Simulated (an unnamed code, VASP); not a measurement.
# CdSe in two plane-wave programs

Wanted: the spread between two codes on one cell, functional and k mesh.

Program: the unnamed code. Level of theory: plane waves, with VASP 6.6.1 beside it; band structure at r2SCAN0. Results are calculated unless marked as measured.

## Step 1: Set-up

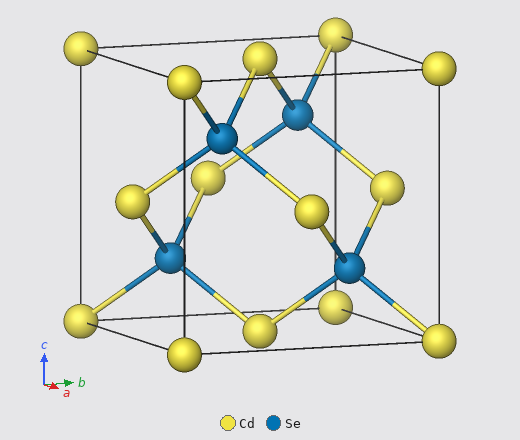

The starting structure, seen slightly off an axis (cadmium yellow, selenium blue). This picture shows the conventional cell, with its axes. Bonds to atoms that aren't drawn are left out. Some periodic images of atoms are drawn too.

As a file:

```cif
data_structure
_symmetry_space_group_name_H-M 'F-43m'
_symmetry_Int_Tables_number 216
_cell_length_a 6.1405
_cell_length_b 6.1405
_cell_length_c 6.1405
_cell_angle_alpha 90.000
_cell_angle_beta 90.000
_cell_angle_gamma 90.000
_cell_volume 231.54
loop_
_atom_site_label
_atom_site_type_symbol
_atom_site_symmetry_multiplicity
_atom_site_Wyckoff_symbol
_atom_site_fract_x
_atom_site_fract_y
_atom_site_fract_z
_atom_site_occupancy
Cd1 Cd 4 a 0.00000 0.00000 0.00000 1
Se1 Se 4 c 0.25000 0.25000 0.25000 1
```

## Step 2: VASP: band structure, r2SCAN0

Levels along a path test the potential and the projectors away from the mesh points.

Lines of VASP's logs that name or quote its potential files are left out.

Contents of INCAR:

```
SYSTEM = CdSe
PREC = Accurate
ENCUT = 400
EDIFF = 1E-06
NELM = 100
ISMEAR = 0
SIGMA = 0.02
LREAL = .FALSE.
ALGO = Normal
LHFCALC = .TRUE.
AEXX = 0.25
METAGGA = R2SCAN
LASPH = .TRUE.
NBANDS = 15
PRECFOCK = Fast
HFRCUT = -1
LORBIT = 11
LWAVE = .FALSE.
LCHARG = .FALSE.
KPAR = 4
```

Contents of POSCAR:

```
CdSe
1.0
    0.0000000000      3.0702711986      3.0702711986
    3.0702711986      0.0000000000      3.0702711986
    3.0702711986      3.0702711986      0.0000000000
Cd Se
1 1
Direct
    0.0000000000      0.0000000000      0.0000000000
    0.7500000000      0.7500000000      0.7500000000
```

Contents of KPOINTS:

```
Automatic mesh
0
Gamma
4 4 4
0 0 0
```

Contents of KPOINTS_OPT:

```
Line mode
6
Line-mode
Reciprocal
  0.00000000   0.00000000   0.00000000 GAMMA
  0.50000000   0.00000000   0.50000000 X

  0.50000000   0.00000000   0.50000000 X
  0.50000000   0.25000000   0.75000000 W

  0.50000000   0.25000000   0.75000000 W
  0.37500000   0.37500000   0.75000000 K

  0.37500000   0.37500000   0.75000000 K
  0.00000000   0.00000000   0.00000000 GAMMA

  0.00000000   0.00000000   0.00000000 GAMMA
  0.50000000   0.50000000   0.50000000 L

  0.50000000   0.50000000   0.50000000 L
  0.62500000   0.25000000   0.62500000 U

  0.62500000   0.25000000   0.62500000 U
  0.50000000   0.25000000   0.75000000 W

  0.50000000   0.25000000   0.75000000 W
  0.50000000   0.50000000   0.50000000 L

  0.50000000   0.50000000   0.50000000 L
  0.37500000   0.37500000   0.75000000 K

  0.62500000   0.25000000   0.62500000 U
  0.50000000   0.00000000   0.50000000 X
```

Potentials, in the order of the species: Cd and Se (PBE family, release 64).

Run with:

```console
> mpirun -np 4 vasp_std
```

Numbers of over 12 decimals in the logs are rounded to 6 here.

Output:

```text
[banner, memory and clock lines left out]
running    4 mpi-ranks, on    1 nodes
 distrk:  each k-point on    1 cores,    4 groups
 distr:  one band on    1 cores,    1 groups

 POSCAR found type information on POSCAR CdSe
 POSCAR found :  2 types and       2 ions
|                                                                             |
|               ----> ADVICE to this user running VASP <----                  |
|                                                                             |
|     You enforced a specific xc type in the INCAR file but a different       |
|     [... a line on the potential file left out ...]
|     I HOPE YOU KNOW WHAT YOU ARE DOING!                                     |
|                                                                             |

 LDA part: xc-table for (None), standard interpolation
 found WAVECAR, reading the header
 POSCAR, INCAR and KPOINTS ok, starting setup
 FFT: planning ... GRIDC
 FFT: planning ... GRID_SOFT
 FFT: planning ... GRID
 HFRCUT set to (new)   9.598806
 reading WAVECAR
 the WAVECAR file was read successfully
 initial charge from wavefunction
 entering main loop
       N       E                     dE             d eps       ncg     rms          rms(c)
DAV:   1    -0.303767497900E+02   -0.30377E+02   -0.75524E-01   240   0.850E+00    0.269E+00
DAV:   2    -0.303897748006E+02   -0.13025E-01   -0.58297E-02   268   0.277E+00    0.165E+00
DAV:   3    -0.303882368574E+02    0.15379E-02   -0.59947E-03   275   0.913E-01    0.976E-01
DAV:   4    -0.303879170875E+02    0.31977E-03   -0.11682E-03   261   0.347E-01    0.578E-01
DAV:   5    -0.303878977154E+02    0.19372E-04   -0.29726E-04   268   0.150E-01    0.341E-01
DAV:   6    -0.303879029463E+02   -0.52309E-05   -0.53800E-05   275   0.657E-02    0.200E-01
DAV:   7    -0.303879020034E+02    0.94289E-06   -0.97566E-06   268   0.312E-02
   1 F= -.30387902E+02 E0= -.30387902E+02  d E =-.516854E-12
 Start KPOINTS_OPT (optional k-point list driver)
k-point batch [1-8\60]
       N       E                     dE             ncg
DAV:   1    -0.393640219582E+02   -0.28305E+04      240
DAV:   2    -0.103365816138E+04   -0.99429E+03      268
DAV:   3    -0.108262766466E+04   -0.48970E+02      282
DAV:   4    -0.108314793079E+04   -0.52027E+00      324
DAV:   5    -0.108315029049E+04   -0.23597E-02      296
DAV:   6    -0.108315030769E+04   -0.17198E-04      296
DAV:   7    -0.108315030790E+04   -0.21057E-06      232
[...]
k-point batch [57-60\60]
       N       E                     dE             ncg
DAV:   1     0.205760945471E+04   -0.20539E+04      120
DAV:   2     0.156806135381E+04   -0.48955E+03      141
DAV:   3     0.154441943822E+04   -0.23642E+02      141
DAV:   4     0.154418946813E+04   -0.22997E+00      162
DAV:   5     0.154418829053E+04   -0.11776E-02      155
DAV:   6     0.154418828311E+04   -0.74202E-05      148
DAV:   7     0.154418828303E+04   -0.80154E-07      116
```

Parts of OUTCAR (step 2):

```text
ion  position               nearest neighbor table
   1  0.000  0.000  0.000-   2 2.66   2 2.66   2 2.66   2 2.66
   2  0.750  0.750  0.750-   1 2.66   1 2.66   1 2.66   1 2.66

  LATTYP: Found a face centered cubic cell.
 ALAT       =     6.1405423972

 Subroutine GETGRP returns: Found 24 space group operations
 (whereof 24 operations were pure point group operations)

The static configuration has the point symmetry T_d .

 Found      8 irreducible k-points:

   k-points           NKPTS =      8   k-points in BZ     NKDIM =     64   number of bands    NBANDS=     15

   dimension x,y,z NGX =    28 NGY =   28 NGZ =   28
   dimension x,y,z NGXF=    56 NGYF=   56 NGZF=   56

   ENCUT  =  400.0 eV  29.40 Ry    5.42 a.u.   7.08  7.08  7.08*2*pi/ulx,y,z

   NELECT =      18.0000    total number of electrons

 k-points in reciprocal lattice and weights: Automatic mesh
   0.00000000  0.00000000  0.00000000       0.016
   0.25000000  0.00000000  0.00000000       0.125
   0.50000000  0.00000000  0.00000000       0.062
   0.25000000  0.25000000  0.00000000       0.094
   0.50000000  0.25000000  0.00000000       0.375
  -0.25000000  0.25000000  0.00000000       0.188
   0.50000000  0.50000000  0.00000000       0.047
  -0.25000000  0.50000000  0.25000000       0.094

  exchange ACFDT corr.  =         0.00000000  see jH, gK, PRB 81, 115126

 average (electrostatic) potential at core
       1 -37.2344       2 -55.5984

 E-fermi :  -0.3254

 k-point     1 :       0.0000    0.0000    0.0000
  band No.  band energies     occupation
    ...
      5      -9.3501      2.00000
      6      -9.3501      2.00000
      7      -0.4165      2.00000
      8      -0.4165      2.00000
      9      -0.4165      2.00000
     10       2.0144      0.00000
     11       7.6249      0.00000
     12       7.6249      0.00000
     13       7.6249      0.00000
     14      11.4774      0.00000
    ...

 k-point     2 :       0.2500    0.0000    0.0000
  band No.  band energies     occupation
    ...
      5      -9.3490      2.00000
      6      -9.3490      2.00000
      7      -3.1385      2.00000
      8      -0.8279      2.00000
      9      -0.8279      2.00000
     10       3.7593      0.00000
     11       7.5197      0.00000
     12       8.1465      0.00000
     13       8.1465      0.00000
     14      11.7466      0.00000
    ...

 k-point     3 :       0.5000    0.0000    0.0000
  band No.  band energies     occupation
    ...
      5      -9.3316      2.00000
      6      -9.0337      2.00000
      7      -5.0030      2.00000
      8      -1.1916      2.00000
      9      -1.1916      2.00000
     10       3.9021      0.00000
     11       8.0634      0.00000
     12       8.0634      0.00000
     13       8.9266      0.00000
     14      11.7148      0.00000
    ...

  energy-cutoff  :      400.00
  volume of cell :       57.88
      direct lattice vectors                 reciprocal lattice vectors
     0.000000000  3.070271199  3.070271199    -0.162852063  0.162852063  0.162852063
     3.070271199  0.000000000  3.070271199     0.162852063 -0.162852063  0.162852063
     3.070271199  3.070271199  0.000000000     0.162852063  0.162852063 -0.162852063

 POSITION                                       TOTAL-FORCE (eV/Angst)
 -----------------------------------------------------------------------------------
      0.00000      0.00000      0.00000         0.000000      0.000000      0.000000
      4.60541      4.60541      4.60541        -0.000000     -0.000000     -0.000000
 -----------------------------------------------------------------------------------
    total drift:                               -0.000200     -0.000171     -0.000127

  FREE ENERGIE OF THE ION-ELECTRON SYSTEM (eV)
  ---------------------------------------------------
  free  energy   TOTEN  =       -30.3879020034 eV

  energy  without entropy=      -30.3879020034  energy(sigma->0) =      -30.38790200

 total charge
# of ion       s       p       d       tot
------------------------------------------
    1        0.393   0.291   9.604  10.288
    2        1.443   2.486   0.018   3.947
--------------------------------------------------
tot          1.836   2.777   9.622  14.235

[... 3 further parts left out ...]
```

(Continued in part 2 of 2.)

[Lines on the potential files, build, host, timing and source positions are cut from VASP's logs without a mark.]

[Logs are printed without paths, hosts, clocks, repeated set-up lines and the standing remarks that a program may print on its own settings, such as how far it seeks lower states.]

[Hosts, paths, dates, database ids (printed as entryN), source tags and the programs' standing remarks are cut or masked in the printed files.]
